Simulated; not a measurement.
# Cs2PdCl4 (P4/mmm): one cell, many starting occupations, part 4 of 4

DFT+U has many self-consistent solutions. How far apart do the states of Cs2PdCl4 (P4/mmm) lie when only the starting occupations change? Cell and atoms stay fixed.

DFT PBE+U (U_eff = 4 eV on Pd d), plane waves, PAW. Earlier steps stand in the parts before.

## 6. Random orbitals: drawn by pairs, first filling

The input, input.yaml:

```yaml
crystal:
  lattice:
    - [7.41579957, 0.0, 0.0]
    - [0.0, 7.41579957, 0.0]
    - [0.0, 0.0, 4.67919973]
  atoms:
    - { symbol: Cs, position: [0.0, 0.5, 0.5] }
    - { symbol: Cs, position: [0.5, 0.0, 0.5] }
    - { symbol: Pd, position: [0.0, 0.0, 0.0], spin: 2.0 }
    - { symbol: Cl, position: [0.221, 0.221, 0.0] }
    - { symbol: Cl, position: [0.779, 0.221, 0.0] }
    - { symbol: Cl, position: [0.779, 0.779, 0.0] }
    - { symbol: Cl, position: [0.221, 0.779, 0.0] }
basis:
  ecutwfc: 420
  ecutrho_ratio: 4
kpoints:
  mp_grid: { grid: [3, 3, 4] }
hamiltonian:
  xc: pbe
  hubbard:
    sites:
      - { site: 2, l: d, u_eff: 4.0, starting_ns: [{ spin: up, occupation_matrix: s2up }, { spin: down, occupation_matrix: s2down }] }
    occupation_matrices:
      s2up:
        matrix:
          - [0.97, 0.0, 0.0, 0.0, 0.0]
          - [0.0, 0.97, 0.0, 0.0, 0.0]
          - [0.0, 0.0, 0.97, 0.0, 0.0]
          - [0.0, 0.0, 0.0, 0.97, 0.0]
          - [0.0, 0.0, 0.0, 0.0, 0.97]
      s2down:
        matrix:
          - [0.97, 0.0, 0.0, 0.0, 0.0]
          - [0.0, 0.97, 0.0, 0.0, 0.0]
          - [0.0, 0.0, 0.25587, -0.41042, 0.0]
          - [0.0, 0.0, -0.41042, 0.73413, 0.0]
          - [0.0, 0.0, 0.0, 0.0, 0.02]
    ns_hold: { iters: 12 }
scf:
  occupations: { method: gaussian, width: 0.05 }
  lower_state_search: "off"
  max_iter: 150
output:
  forces: true
  stress: true
  eigenvalues: true
  populations: true
  hubbard: { sites: [{ site: 2, l: d }] }
magnetization:
  spin_polarized: true
```

The typed matrices put 0.97 on the chosen orbitals and 0.02 on the others, and are held for 12 cycles.

Command:

```bash
> dft run input.yaml --threads 4 --pin off --max-ram 6144MiB --backend cpu --events-out ev --progress --plain --runs-dir out
```

Standard output, shortened:

```text
Warning: crystal.symmetry: narrowed to the stabiliser of the occupation matrices — unitary ops 16 → 4; lowered by the specified shell (site 2, l: d); largest admitted image defect 4.4e-16, smallest excluded 7.1e-1 — at a splitting's scale: the group the occupation matrices' own texture admits
Warning: RAYON_NUM_THREADS=4 ignored (pool sized by the plan → 4); use --threads N
Cs: projections on atomic orbitals take those of the free atom [Kr 4d10] 5s2 5p6 6s1, of charge +0.00 (hamiltonian.pseudopotentials.projection_atoms); the dataset's partial waves leave at most 8.5e-6 of an orbital's norm unspanned inside its sphere
[...]
WARN: the starting moments were not kept: the SCF closed with an absolute magnetisation of 9.2e-6 μB, where they sum to 2 μB in size (1 site). That is at most 0.1 of that sum. Measured as dr2_m measures the in/out step, that magnetisation stands 3.6e-11 eV from none, at or under the [...]
--- Occupation matrices: 1 shell (run DFT+U table (all-electron-ortho-atomic); ε = 4.54e-4) ---
  Pd2 d_4D: site group D4h (4/mmm)
  Pd2 d_4D up     Tr n = 4.5136  λ = 0.550 0.982 0.992 0.995 0.995  [xy 1.00 B2g(1.00) | z2 1.00 A1g(1.00) | x2-y2 1.00 B1g(1.00) | 2× xz 0.50 Eg(1.00)]
  Pd2 d_4D dn     Tr n = 4.5136  λ = 0.550 0.982 0.992 0.995 0.995  [xy 1.00 B2g(1.00) | z2 1.00 A1g(1.00) | x2-y2 1.00 B1g(1.00) | 2× xz 0.50 Eg(1.00)]
  specified occupation → Pd2 d_4D up: matrix, ‖Δ‖_F = 0.4227, Tr Δ = +0.3364, displaced = 0.2522, d_λ = 0.4227; orbital distance = 0.0000
  specified occupation → Pd2 d_4D dn: matrix, ‖Δ‖_F = 1.1093, Tr Δ = -1.5636, displaced = 0.7818, d_λ = 1.0992; orbital distance = 1.4142
  Tr n, λ and their labels are of the run-group-symmetrised matrices; stabiliser: 32 of 32 elements of G0×{1,Θ} (closed), max defect 7.8e-6 at τ = 9.6e-5
```

It took 16 s on 4 threads of Intel Xeon Platinum 8259CL at 2.50GHz (Skylake/Cascade Lake), shared host; peak memory 0.88 GiB.

It ends with a gap on the mesh of 2.60 eV, pressure 1.1 GPa, no moment over 0.05 μB in any sphere, largest force component 0.15 eV/Å, 4 symmetry operations imposed. The program reports that the typed filling wasn't kept.

The shells' filling, with natural orbitals sorted by occupation:

| shell | channel | electrons | over 0.8 | 0.2 to 0.8 | under 0.2 |
| --- | --- | --- | --- | --- | --- |
| Pd 4d (atom 3) | up | 4.51 | 4 | 1 | 0 |
| Pd 4d (atom 3) | down | 4.51 | 4 | 1 | 0 |

## 7. From atoms, default search

The input, input.yaml:

```yaml
crystal:
  lattice:
    - [7.41579957, 0.0, 0.0]
    - [0.0, 7.41579957, 0.0]
    - [0.0, 0.0, 4.67919973]
  atoms:
    - { symbol: Cs, position: [0.0, 0.5, 0.5] }
    - { symbol: Cs, position: [0.5, 0.0, 0.5] }
    - { symbol: Pd, position: [0.0, 0.0, 0.0], spin: 2.0 }
    - { symbol: Cl, position: [0.221, 0.221, 0.0] }
    - { symbol: Cl, position: [0.779, 0.221, 0.0] }
    - { symbol: Cl, position: [0.779, 0.779, 0.0] }
    - { symbol: Cl, position: [0.221, 0.779, 0.0] }
basis:
  ecutwfc: 420
  ecutrho_ratio: 4
kpoints:
  mp_grid: { grid: [3, 3, 4] }
hamiltonian:
  xc: pbe
  hubbard: { sites: [{ site: 2, l: d, u_eff: 4.0 }] }
scf:
  occupations: { method: gaussian, width: 0.05 }
output:
  forces: true
  stress: true
  eigenvalues: true
  populations: true
  hubbard: { sites: [{ site: 2, l: d }] }
  write_density: true
  write_potential: true
  elf: true
  volumetric_format: npy
magnetization:
  spin_polarized: true
```

Command:

```bash
> dft run input.yaml --threads 4 --pin off --max-ram 6144MiB --backend cpu --events-out ev --progress --plain --runs-dir out
```

Standard output, shortened:

```text
Warning: RAYON_NUM_THREADS=4 ignored (pool sized by the plan → 4); use --threads N
Cs: projections on atomic orbitals take those of the free atom [Kr 4d10] 5s2 5p6 6s1, of charge +0.00 (hamiltonian.pseudopotentials.projection_atoms); the dataset's partial waves leave at most 8.5e-6 of an orbital's norm unspanned inside its sphere
Pd: projections on atomic orbitals take those of the free atom [Ar 3d10] 4s2 4p6 4d10, of charge +0.00 (hamiltonian.pseudopotentials.projection_atoms); the dataset's partial waves leave at most 1.0e-5 of an orbital's norm unspanned inside its sphere
[...]
WARN: the starting moments were not kept: the SCF closed with an absolute magnetisation of 7.8e-7 μB, where they sum to 2 μB in size (1 site). That is at most 0.1 of that sum. Measured as dr2_m measures the in/out step, that magnetisation stands 7.3e-14 eV from none, at or under the [...]
WARN: The input density's exchange-correlation potential varies sharply where the density is thin. Do not read a vacuum level from v_tot or v_xc, or from such a field of the output density. On a cell that repeats whose density bears no net charge and no dipole along the vacuum's axis use [...]
     0     Cs      8.2143    -0.0000
     1     Cs      8.2143    -0.0000
     2     Pd     17.0165    -0.0000
     3     Cl      7.5526     0.0000
     4     Cl      7.5526     0.0000
     5     Cl      7.5526     0.0000
     6     Cl      7.5526     0.0000
  spilling = 0.005381 (of n_electrons = 64.000000)
--- Occupation matrices: 1 shell (run DFT+U table (all-electron-ortho-atomic); ε = 8.37e-5) ---
  Pd2 d_4D: site group D4h (4/mmm)
  Pd2 d_4D up     Tr n = 4.5136  λ = 0.550 0.982 0.992 0.995 0.995  [xy 1.00 B2g(1.00) | z2 1.00 A1g(1.00) | x2-y2 1.00 B1g(1.00) | 2× xz 0.50 Eg(1.00)]
  Pd2 d_4D dn     Tr n = 4.5136  λ = 0.550 0.982 0.992 0.995 0.995  [xy 1.00 B2g(1.00) | z2 1.00 A1g(1.00) | x2-y2 1.00 B1g(1.00) | 2× xz 0.50 Eg(1.00)]
  Tr n, λ and their labels are of the run-group-symmetrised matrices; stabiliser: 32 of 32 elements of G0×{1,Θ} (closed), max defect 2.7e-7 at τ = 1.8e-5
```

It took 8.8 s on 4 threads of Intel Xeon Platinum 8259CL at 2.50GHz (Skylake/Cascade Lake), shared host; peak memory 0.85 GiB.

End state: a gap on the mesh of 2.60 eV, pressure 1.1 GPa, no moment over 0.05 μB in any sphere, largest force component 0.15 eV/Å, 16 symmetry operations imposed.

How the shells are filled (orbitals counted by the eigenvalues of the occupation matrices):

| shell | channel | electrons | over 0.8 | 0.2 to 0.8 | under 0.2 |
| --- | --- | --- | --- | --- | --- |
| Pd 4d (atom 3) | up | 4.51 | 4 | 1 | 0 |
| Pd 4d (atom 3) | down | 4.51 | 4 | 1 | 0 |

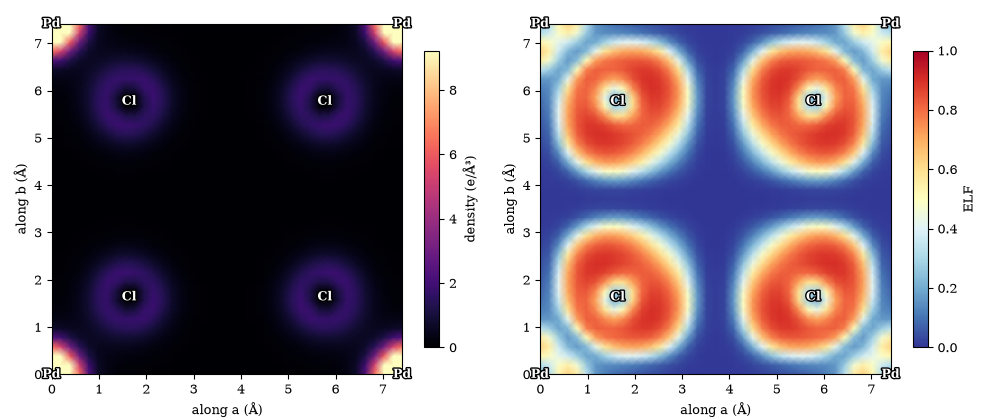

Density (left) and ELF (right) in a lattice plane of the grid's cell (edges 7.42 and 7.42 Å, at 0.000 of the third edge), which holds Pd and Cl. Only atoms in the plane are labelled; the density scale stops at 9.23 e/Å³. Both are smooth fields of the valence electrons: close to the nuclei they are not physical.

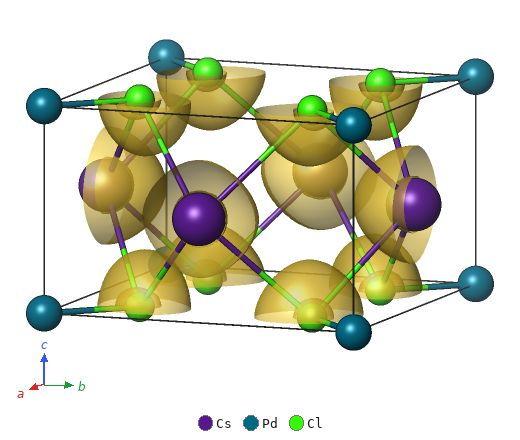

Surface of ELF = 0.76, drawn in one cell.

Maxima of ELF outside the ion cores: 0.90 beside Cl, off the lines to its neighbours, 0.8 Å from Cl; 0.82 in the shell around Cl, 0.8 Å from Cl.

## 8. Results

This closing draws on all 4 parts.

Energies count from the lowest free state and have the smearing extrapolated to zero.

| start | energy (meV/atom) | gap (eV) | pressure (GPa) | largest moment (μB) | SCF cycles | time |
| --- | --- | --- | --- | --- | --- | --- |
| random orbitals: fully mixed, first filling | 0.0 | 2.60 | 1.1 | 0.00 | 27 | 28 s |
| from atoms, default search | 0.0 | 2.60 | 1.1 | 0.00 | 15 | 8.8 s |
| from atoms, symmetry kept, no search | 0.0 | 2.60 | 1.1 | 0.00 | 15 | 13 s |
| random orbitals: drawn by pairs, first filling | 0.0 | 2.60 | 1.1 | 0.00 | 24 | 16 s |
| natural orbitals of the symmetric run, filled by rank | 0.0 | 2.60 | 1.1 | 0.00 | 26 | 16 s |
| random orbitals: single harmonics, first filling | 0.0 | 2.60 | 1.1 | 0.00 | 28 | 15 s |

The 6 free runs end within about 1 meV/atom of each other. The run with the program's default settings reaches the lowest one found. The lowest state found need not be the ground state, and the geometry wasn't relaxed for any of them.
